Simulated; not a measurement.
**C₃H₁₀Si: single-point calculation**

System: C₃H₁₀Si.
Method: UKS BLYP-d4/6-31G*.

The geometry comes from this level: PBE0-D4/def2-SVP.

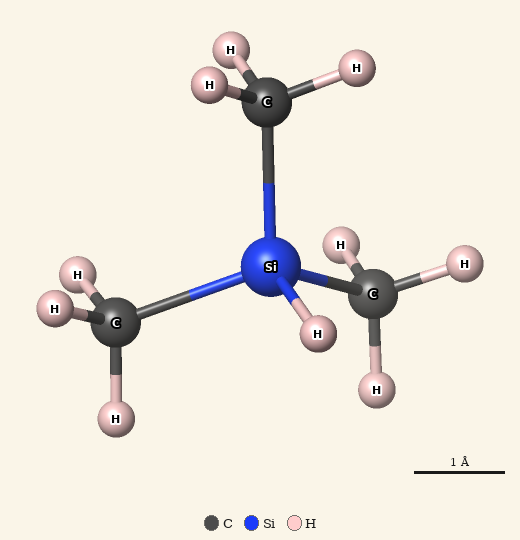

**Figure 1.** The structure (ball-and-stick view, seen at a tilt).

The input:
```yaml
crystal:
  periodic: [false, false, false]
  atoms:
    - {symbol: C, position_ang: [1.782896, 0.005442, -0.116809]}
    - {symbol: C, position_ang: [-0.896935, 1.541382, -0.110867]}
    - {symbol: C, position_ang: [-0.887100, -1.547492, -0.104555]}
    - {symbol: Si, position_ang: [0.001612, 0.001017, 0.492677]}
    - {symbol: H, position_ang: [0.006677, 0.004138, 1.994525]}
    - {symbol: H, position_ang: [2.326195, 0.891527, 0.247909]}
    - {symbol: H, position_ang: [1.818496, 0.016381, -1.218331]}
    - {symbol: H, position_ang: [2.324569, -0.888801, 0.230080]}
    - {symbol: H, position_ang: [-1.937870, 1.561438, 0.248765]}
    - {symbol: H, position_ang: [-0.918825, 1.574211, -1.212273]}
    - {symbol: H, position_ang: [-0.399425, 2.457485, 0.244831]}
    - {symbol: H, position_ang: [-1.930085, -1.569298, 0.249032]}
    - {symbol: H, position_ang: [-0.387771, -2.458779, 0.260846]}
    - {symbol: H, position_ang: [-0.902425, -1.588641, -1.205820]}
basis:
  gaussian: {orbitals: "6-31G*", nuclear_model: gaussian}
magnetization: {spin_polarized: true, initial_magnetization: 0}
hamiltonian: {xc: {name: BLYP}, dispersion: d4}
scf: {omitted_lower_state_checks: [starts]}
```

Hardware: 2 threads of AMD EPYC, 54 GiB of memory available, shared host.

Command:
```bash
dft run in.yaml --threads 2 --pin off --events-out ev --progress --plain --max-ram 4352MiB
```

Output:
```
Functional definition: BLYP
  name "BLYP"
  cite "Becke, Phys. Rev. A 38, 3098 (1988) doi:10.1103/PhysRevA.38.3098"
  cite "Lee, Yang & Parr, Phys. Rev. B 37, 785 (1988) doi:10.1103/PhysRevB.37.785"
  parameter beta = 0.0042
  parameter a = 0.04918
  parameter b = 0.132
  parameter c = 0.2533
  parameter d = 0.349
  exchange = b88_x(beta = beta)
  correlation = lyp_c(a = a, b = b, c = c, d = d)
these checks for a lower state are left out or cut short: starts
1155 factors; their error is unknown
mean field evaluation 1: about -11132.9552 eV, gradient 5.9e1 eV
mean field evaluation 2: about -11113.1460 eV, gradient 8.0e1 eV
mean field evaluation 4: about -11149.5335 eV, gradient 2.3e0 eV
mean field evaluation 8: about -11149.5691 eV, gradient 7.3e-2 eV
mean field evaluation 16: about -11149.4837 eV, gradient 2.3e-5 eV
mean field -11149.48370451 eV, -409.7359687492 hartree, gradient 2.3e-5 eV, S^2 0.000000; 0 other end points of the search recorded, 0 dependent functions left out
reference -11149.48399881 eV, -409.7359795647 hartree; 21, 21 occupied and 63, 63 virtual orbitals, 1155 factors
Total energy: -11150.04597060 eV, -409.7566316468 hartree
Checks for a lower state left out: starts
```

Summary:

```tsv
quantity	value
outcome	converged
total energy	−11150.0460 eV
mean-field energy	−11149.4840 eV
dispersion energy	−0.5620 eV
SCF solution under orbital rotations	stable
wall time	1 s (CPU time 1.8 s)
peak memory	0.17 GiB
```
